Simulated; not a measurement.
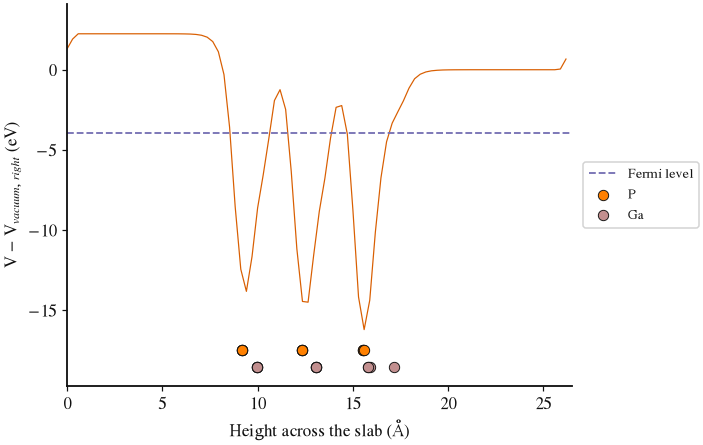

Plane-averaged electrostatic potential energy of an electron across the slab; circles at the bottom mark the heights of the atoms. System: a (111) slab cut from GaP (F-43m), ended by Ga above and P below, 24 atoms in the cell, the slab at its places in the relaxed adsorbed structure. Computed with an electronic-structure code: DFT PBE+D3(BJ), scalar-relativistic, plane waves, PAW, no spin polarisation, 3×3×1 k mesh, 420 eV cutoff, Gaussian smearing of 0.05 eV.

The work function is 3.94 eV at the right face and 6.18 eV at the left. The vacuum level is 2.24 eV higher at the left than at the right, so the slab carries a dipole along its normal; the ramp in the vacuum, at or near the edge of the plot, is the dipole correction that keeps each side flat. The outermost atoms are 8.0 Å apart, which leaves 18.5 Å of vacuum in a cell 26.5 Å high.

The atoms aren't at rest in this cell (largest force 0.6 eV/Å), so the relaxed material can differ.

Time and hardware: the PBE+D3(BJ) single point behind this (24 atoms in its input) took 26 s on 4 threads of Intel Xeon Platinum 8488C (Sapphire Rapids), with a peak memory of 3.3 GiB. The host was shared with other jobs. The program was a development build.
